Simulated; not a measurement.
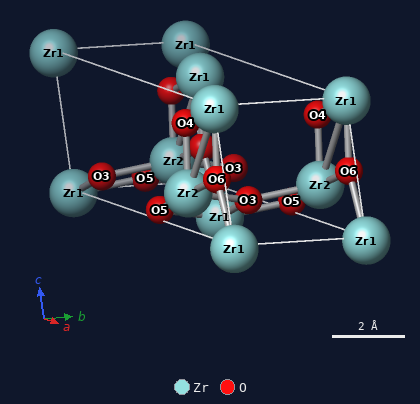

Figure 1. The input geometry of run A (ball-and-stick view of the cell 2 times as large as that of the calculation, set on its symmetry axes, seen slightly off an axis; atoms are numbered from 1 in the order of the input). An atom can appear more than once, as a periodic image.

## Two runs on ZrO2

System: ZrO2 (C2/m, 6 atoms in the cell).
Method of run A: DFT PBEsol, scalar-relativistic, plane waves, PAW, PAW set soft_1, no spin polarisation.

The structure derives from a Materials Project entry. Text and figures count atoms from 1; the logs count them from 0 in places.

The input, run A:
```yaml
crystal:
  lattice:
    - [-1.9993061926, 1.9993061926, 5.3257106096]
    - [1.9993061926, -1.9993061926, 5.3257106096]
    - [1.9993061926, 1.9993061926, -5.3257106096]
  atoms:
    - { symbol: Zr, position: [-0.0243343177, 0.0, -0.0243343177] }
    - { symbol: Zr, position: [0.7743343177, 0.25, 0.5243343177] }
    - { symbol: O, position: [0.7725734341, 0.7986360274, -0.0260625933] }
    - { symbol: O, position: [0.1987590446, 0.2013639726, -0.002604928] }
    - { symbol: O, position: [0.9774265659, 0.4513639726, 0.5260625933] }
    - { symbol: O, position: [0.5512409554, 0.0486360274, 0.502604928] }
basis:
  ecutwfc: 520.0
kpoints:
  mp_grid: { grid: [8, 8, 8] }
hamiltonian:
  xc: pbesol
  pseudopotentials: { kind: paw, paw: { folder: soft_1 } }
scf:
  occupations: { method: gaussian, width: 0.05 }
output:
  forces: true
  stress: true
  eigenvalues: true
```

Command:
```bash
dft run input.yaml --threads 2 --pin off --max-ram 4096MiB --backend cpu --events-out ev --progress --plain --runs-dir out
```

Hardware: 2 threads of Arm Neoverse N1, 98 GiB of memory available, shared host.

Output, shortened to warnings, some set-up lines, iterations and results (run A):
```
Warning: [file] the record states the generating functional pbe (its physics header spells it `PBE`), which answers neither for hamiltonian.xc's functional nor for the pbesol family's — results may be inconsistent (PPs are generated against a specific XC)
Warning: [file] the record states the generating functional pbe (its physics header spells it `PBE`), which answers neither for hamiltonian.xc's functional nor for the pbesol family's — results may be inconsistent (PPs are generated against a specific XC)
Basis set: ecut = 520 eV, 2315 PW (Γ), FFT grids on a1+a3, a2+a3, a3, exchange–correlation on 60×60×90 points (8 copies of the dense FFT grid, shifted against one another)
Symmetry: 4 space group operations
k-points: 150 of 512
Initial density: superposition of atomic densities (chi_scale 0.1, normalization cell, long waves kept (reshape's long-wave potential 0.00 eV rms))
[...]
SCF iter   1: F=—  HF=-10511.771022 eV  |F-HF|=—  |Δ(HF+E_count)|=         —  Δρ=5.17e-2  dr2=2.64e0  ethr=3.10e-3  ⟨swp⟩=5.8  Hψ=19182  notcnv=0
SCF iter   2: F=—  HF=-10511.338708 eV  |F-HF|=—  |Δ(HF+E_count)|=   4.32e-1  Δρ=3.01e-2  dr2=8.42e-1  ethr=3.10e-3  ⟨swp⟩=2.8  Hψ=8483  notcnv=0  defer=235
SCF iter   3: F=—  HF=-10511.217146 eV  |F-HF|=—  |Δ(HF+E_count)|=   1.22e-1  Δρ=1.72e-2  dr2=2.68e-1  ethr=1.75e-3  ⟨swp⟩=2.2  Hψ=7033  notcnv=0  defer=235
SCF iter   4: F=—  HF=-10511.165361 eV  |F-HF|=—  |Δ(HF+E_count)|=   5.18e-2  Δρ=3.81e-3  dr2=1.07e-2  ethr=5.59e-4  ⟨swp⟩=2.1  Hψ=7995  notcnv=0  defer=238
SCF iter   5: F=—  HF=-10511.173711 eV  |F-HF|=—  |Δ(HF+E_count)|=   8.35e-3  Δρ=6.37e-4  dr2=4.94e-4  ethr=2.24e-5  ⟨swp⟩=2.1  Hψ=6555  notcnv=0  defer=88
SCF iter   6: F=—  HF=-10511.174581 eV  |F-HF|=—  |Δ(HF+E_count)|=   8.70e-4  Δρ=1.96e-4  dr2=2.47e-5  ethr=1.03e-6  ⟨swp⟩=2.0  Hψ=6701  notcnv=0  defer=88
SCF iter   7: F=—  HF=-10511.174617 eV  |F-HF|=—  |Δ(HF+E_count)|=   3.66e-5  Δρ=2.17e-4  dr2=3.25e-5  ethr=5.14e-8  ⟨swp⟩=2.5  Hψ=8005  notcnv=0  defer=88
SCF iter   8: F=—  HF=-10511.174612 eV  |F-HF|=—  |Δ(HF+E_count)|=   5.27e-6  Δρ=2.23e-5  dr2=3.39e-7  ethr=5.14e-8  ⟨swp⟩=2.0  Hψ=6663  notcnv=0  defer=88
SCF iter   9: F=-10511.174612 eV  HF=-10511.174612 eV  |F-HF|=1.30e-8  |Δ(HF+E_count)|=   3.20e-7  Δρ=3.41e-6  dr2=1.00e-8  ethr=2.08e-10  ⟨swp⟩=9.1  Hψ=19998  notcnv=0
SCF 1 converged in 9 iterations: F = -10511.174612 eV  dr2 = 1.00e-8
SCF converged after 9 iterations
Free energy (F): -10511.174612 eV
Harris-Foulkes:  -10511.174612 eV  (|F-HF|=1.30e-8)
Internal energy: -10511.174612 eV  (E = F + TS)
E sigma→0 (E₀):  -10511.174612 eV
Fermi energy:    8.911668 eV
--- Per-component energies (eV) ---
  E_band       = -327.003769
  E_kinetic    = 1307.358198
  E_local      = -3227.024510  (includes V_loc(G=0)·N_el)
  E_nonlocal   = 358.412099
  E_hartree    = 1163.527252
  E_xc         = -592.118649
  E_vxc        = -730.120522  (∫ρ·V_xc dr)
  E_paw        = -6446.459289  (= ΣΔE_a)
  E_vpaw       = -362.683209  (= ΣTr[D̂ρ^β])
  E_aug_tail   = 0.000821  (compensation charges beyond the density's cutoff)
  E_ewald      = -3075.343128
  E_core_change = 0.472594  (= ΣΔE_core)
  E_smearing   = -0.000000  (= −TS)
  E_closure    = -0.000000  (closes the sum)
  Σ components = -10511.174612   (vs F -10511.174612, Δ=0.00e0)
--- Forces (eV/Å), atoms counted from 1 ---
  atom   1  Zr     0.00000000     1.24874829    -0.38442078
  atom   2  Zr     0.00000000    -1.24874829     0.38442078
  atom   3  O      0.00000000     0.15436829    -0.06289639
  atom   4  O      0.00000000     0.80677480    -0.12167726
  atom   5  O      0.00000000    -0.15436829     0.06289639
  atom   6  O      0.00000000    -0.80677480     0.12167726
  max |Σ_I F_I| component: 4.16e-17 eV/Å
--- Stress (GPa, compression-positive) ---
       -1.726455       0.000000       0.000000
        0.000000       3.498015      -2.134830
        0.000000      -2.134830       0.194600
  P = ⅓ Tr σ = 0.6554 GPa (6.554 kbar)
```

For run B the input was changed thus:
```diff
-basis:
-  ecutwfc: 520.0
+magnetization:
+  spin_polarized: true
```

What does this change do to the results?

With the same functional and potentials, run B lies 2.2 meV per atom higher (other lines of the input change too). With spin allowed, the absolute moment of the cell comes to 0.00 μB. No starting moments were typed, and other magnetic orders weren't tried. The number of SCF iterations is the same. The plane waves at Γ go from 2315 to 1645.

Output, shortened to warnings, some set-up lines, iterations and results (run B):
```
Warning: [file] the record states the generating functional pbe (its physics header spells it `PBE`), which answers neither for hamiltonian.xc's functional nor for the pbesol family's — results may be inconsistent (PPs are generated against a specific XC)
Warning: [file] the record states the generating functional pbe (its physics header spells it `PBE`), which answers neither for hamiltonian.xc's functional nor for the pbesol family's — results may be inconsistent (PPs are generated against a specific XC)
Basis set: ecut = 420 eV, 1645 PW (Γ), FFT grids on a1+a3, a2+a3, a3, exchange–correlation on 54×54×90 points (8 copies of the dense FFT grid, shifted against one another)
Symmetry: 4 space group operations
k-points: 150 of 512
Initial density: superposition of atomic densities (chi_scale 0.1, normalization cell, long waves kept (reshape's long-wave potential 0.00 eV rms))
[...]
SCF iter   1: F=—  HF=-10511.761023 eV  |F-HF|=—  |Δ(HF+E_count)|=         —  Δρ=2.59e-2 (↑2.59e-2 ↓2.59e-2)  dr2=2.63e0  dr2_m=0.00e0  M=0.000 μB ∫|m|=0.000 μB  β_m=0.30  …
SCF iter   2: F=—  HF=-10511.457380 eV  |F-HF|=—  |Δ(HF+E_count)|=   3.04e-1  Δρ=1.87e-2 (↑1.87e-2 ↓1.87e-2)  dr2=1.37e0  dr2_m=0.00e0  M=0.000 μB ∫|m|=0.000 μB  β_m=0.64  …
SCF iter   3: F=—  HF=-10511.180872 eV  |F-HF|=—  |Δ(HF+E_count)|=   2.77e-1  Δρ=6.58e-3 (↑6.58e-3 ↓6.58e-3)  dr2=1.89e-1  dr2_m=0.00e0  M=0.000 μB ∫|m|=0.000 μB  β_m=0.58  …
SCF iter   4: F=—  HF=-10511.151942 eV  |F-HF|=—  |Δ(HF+E_count)|=   2.89e-2  Δρ=1.98e-3 (↑1.98e-3 ↓1.98e-3)  dr2=1.21e-2  dr2_m=0.00e0  M=0.000 μB ∫|m|=0.000 μB  β_m=0.79  …
SCF iter   5: F=—  HF=-10511.160451 eV  |F-HF|=—  |Δ(HF+E_count)|=   8.51e-3  Δρ=3.70e-4 (↑3.70e-4 ↓3.70e-4)  dr2=4.75e-4  dr2_m=0.00e0  M=0.000 μB ∫|m|=0.000 μB  β_m=0.89  …
SCF iter   6: F=—  HF=-10511.161357 eV  |F-HF|=—  |Δ(HF+E_count)|=   9.06e-4  Δρ=9.32e-5 (↑9.32e-5 ↓9.32e-5)  dr2=2.74e-5  dr2_m=0.00e0  M=0.000 μB ∫|m|=0.000 μB  β_m=0.95  …
SCF iter   7: F=—  HF=-10511.161411 eV  |F-HF|=—  |Δ(HF+E_count)|=   5.39e-5  Δρ=6.10e-5 (↑6.10e-5 ↓6.10e-5)  dr2=1.03e-5  dr2_m=0.00e0  M=0.000 μB ∫|m|=0.000 μB  β_m=0.76  …
SCF iter   8: F=—  HF=-10511.161410 eV  |F-HF|=—  |Δ(HF+E_count)|=   1.45e-6  Δρ=1.46e-5 (↑1.46e-5 ↓1.46e-5)  dr2=5.03e-7  dr2_m=0.00e0  M=0.000 μB ∫|m|=0.000 μB  β_m=0.83  …
SCF iter   9: F=-10511.161410 eV  HF=-10511.161410 eV  |F-HF|=2.19e-8  |Δ(HF+E_count)|=   7.06e-7  Δρ=2.28e-6 (↑2.28e-6 ↓2.28e-6)  dr2=1.42e-8  dr2_m=0.00e0  M=0.000 μB …
SCF 1 converged in 9 iterations: F = -10511.161410 eV  dr2 = 1.42e-8
SCF converged after 9 iterations
Magnetization: 0.0000 μB (24.0000 up, 24.0000 down)
Absolute magnetization: 0.0000 μB (∫|ρ↑−ρ↓|)
Spin contamination: 0.0000 ħ² per cell (⟨S²⟩ above its minimum at these occupations)
Per-site moments (μB) at R_I (Å): [(0.0, 0.8090121153537252), (0.0, 0.8090121153537251), (0.0, 0.8559949496439444), (0.0, 0.8090121153537251), (0.0, 0.8559949496439444), (0.0, 0.8090121153537252)]
Free energy (F): -10511.161410 eV
Harris-Foulkes:  -10511.161410 eV  (|F-HF|=2.19e-8)
Internal energy: -10511.161410 eV  (E = F + TS)
E sigma→0 (E₀):  -10511.161410 eV
Fermi energy:    8.911513 eV
--- Per-component energies (eV) ---
  E_band       = -327.022357
  E_kinetic    = 1307.880657
  E_local      = -3227.086150  (includes V_loc(G=0)·N_el)
  E_nonlocal   = 357.972805
  E_hartree    = 1163.528999
  E_xc         = -592.245903
  E_vxc        = -730.285840  (∫ρ·V_xc dr)
  E_paw        = -6446.344324  (= ΣΔE_a)
  E_vpaw       = -362.564675  (= ΣTr[D̂ρ^β])
  E_aug_tail   = 0.003040  (compensation charges beyond the density's cutoff)
  E_ewald      = -3075.343128
  E_core_change = 0.472594  (= ΣΔE_core)
  E_smearing   = -0.000000  (= −TS)
  E_closure    = -0.000000  (closes the sum)
  Σ components = -10511.161410   (vs F -10511.161410, Δ=0.00e0)
--- Forces (eV/Å), atoms counted from 1 ---
  atom   1  Zr     0.00000000     1.24835280    -0.38443371
  atom   2  Zr     0.00000000    -1.24835280     0.38443371
  atom   3  O      0.00000000     0.15434618    -0.06331956
  atom   4  O      0.00000000     0.80628044    -0.12132748
  atom   5  O      0.00000000    -0.15434618     0.06331956
  atom   6  O      0.00000000    -0.80628044     0.12132748
  max |Σ_I F_I| component: 8.33e-17 eV/Å
--- Stress (GPa, compression-positive) ---
       -1.734632       0.000000       0.000000
        0.000000       3.492218      -2.134719
        0.000000      -2.134719       0.192677
  P = ⅓ Tr σ = 0.6501 GPa (6.501 kbar)
```

The two runs side by side:

| quantity | run A | run B |
| --- | --- | --- |
| outcome | converged | converged |
| free energy per atom (eV) | −1751.8624 | −1751.8602 |
| gap on the mesh (eV) | 4.16 | 4.16 |
| pressure (GPa) | 0.66 | 0.65 |
| largest force (eV/Å) | 1.307 | 1.306 |
| SCF iterations | 9 | 9 |
| irreducible k-points | 150 | 150 |
| plane waves at Γ | 2315 | 1645 |
| net moment of the cell (μB) | – | 0.00 |
| absolute moment of the cell (μB) | – | 0.00 |
| wall time (shared host) | 29 s | 28 s |

For run A: Warnings: the PAW datasets were made with another functional. For run B: Warnings: spin is on but no starting moments are given; the PAW datasets were made with another functional.
